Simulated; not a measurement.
# How TiB₂ reflects light

TiB₂, hexagonal, space group P6/mmm (No. 191); a = 3.029 Å and c = 3.228 Å. The program computed the response with PBEsol, from independent transitions between the bands, on a mesh of 15 × 15 × 12 k-points. The carriers enter as a Drude term with a damping of 0.05 eV, which is set by hand. The field points across the optic axis.

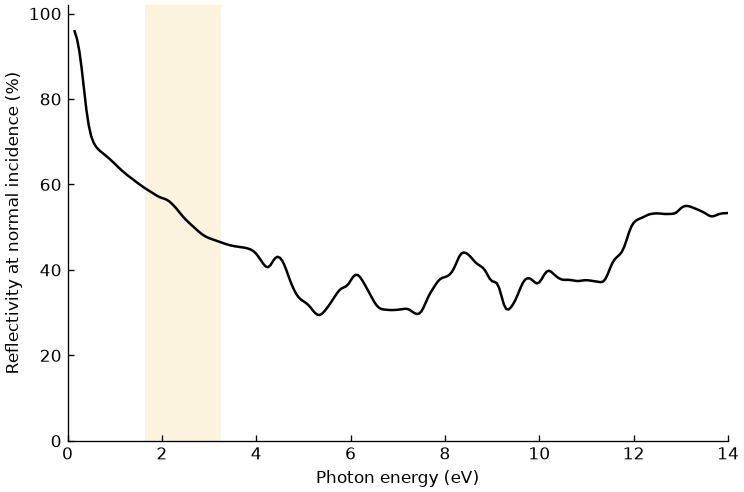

At 0.5 eV the metal reflects 71 % of the light. Within the visible range (shaded) the value runs between 46 and 59 %. Reflectivity falls under one half at 2.7 eV. The carriers alone would have a plasma energy of 3.7 eV; transitions between bands shape the curve as well.

Local fields are left out.

Measured cost: 2.6 min on 4 threads of Intel Xeon at 2.50GHz (Skylake/Cascade Lake), shared host (SCF and optical response, PBEsol, TiB2, 3 atoms, k-mesh 12×12×10, cutoff 420 eV, dense mesh 15×15×12).
